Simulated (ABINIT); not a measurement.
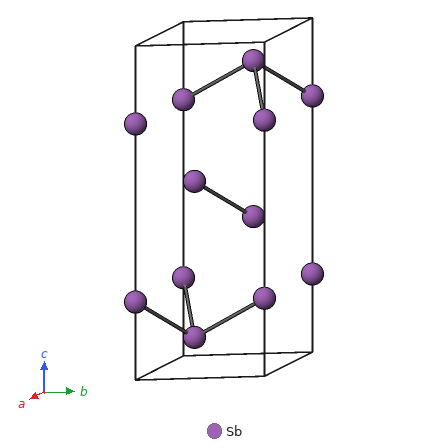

System: Sb, space group R-3m (No. 166). The picture shows the conventional cell.

The given structure:
```
CELL_PARAMETERS angstrom
2.15420 1.24373 3.75800
-2.15420 1.24373 3.75800
0.00000 -2.48746 3.75800
ATOMIC_POSITIONS crystal
Sb 0.76651 0.76651 0.76651
Sb 0.23349 0.23349 0.23349
```

Computed with ABINIT 10.8.3: plane-wave DFT, no spin polarisation; energies at scaled volumes of the given cell, shape and fractions fixed, counted from the fit's minimum, third-order Birch-Murnaghan fit. Level: PBE.

k mesh 8×8×8; occupations Fermi–Dirac; smearing width 0.05 eV; potentials JTH PAW PBE v2.0; wave cutoff 435.4 eV; program settings ecut fine grid 870.764 eV.

What does the calculation give for the energy and pressure against volume? The volume takes the values 28.39, 29.00, 29.60, 30.21, 30.81, 31.41, 32.02 Å³/atom.

A third-order Birch–Murnaghan fit gives V0 = 31.70 Å³/atom, B0 = 49.6 GPa and B′ = 4.8. The energy is 66.15 meV/atom at volume 28.39 Å³/atom and 0.47 meV/atom at 32.02 Å³/atom; the lowest computed point is at volume 31.41 Å³/atom (0.43 meV/atom), and no other minimum shows. The pressure falls from 7.00 GPa at volume 28.39 Å³/atom to −0.59 GPa at 32.02 Å³/atom, and changes sign near 31.64 Å³/atom.

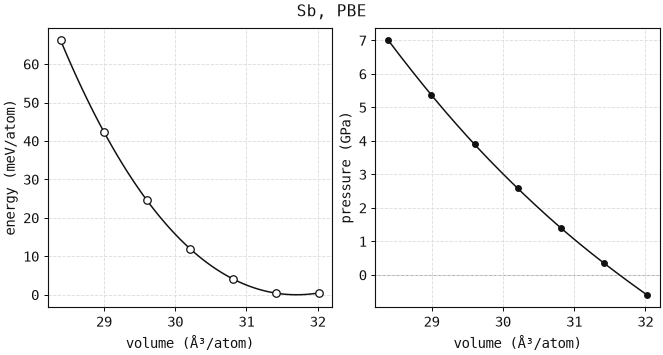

Caveats: pressures at fixed basis lie under the slope of the energies; shape and atomic fractions are frozen while scaling, which makes layered, chain and framework solids too stiff.

The PBE equation of state behind this (2 atoms in its input) took 4.3 min on one thread of Arm Neoverse V2. Command: `abinit run.abi > log 2>&1`. The host was shared with other jobs, which can slow a run.
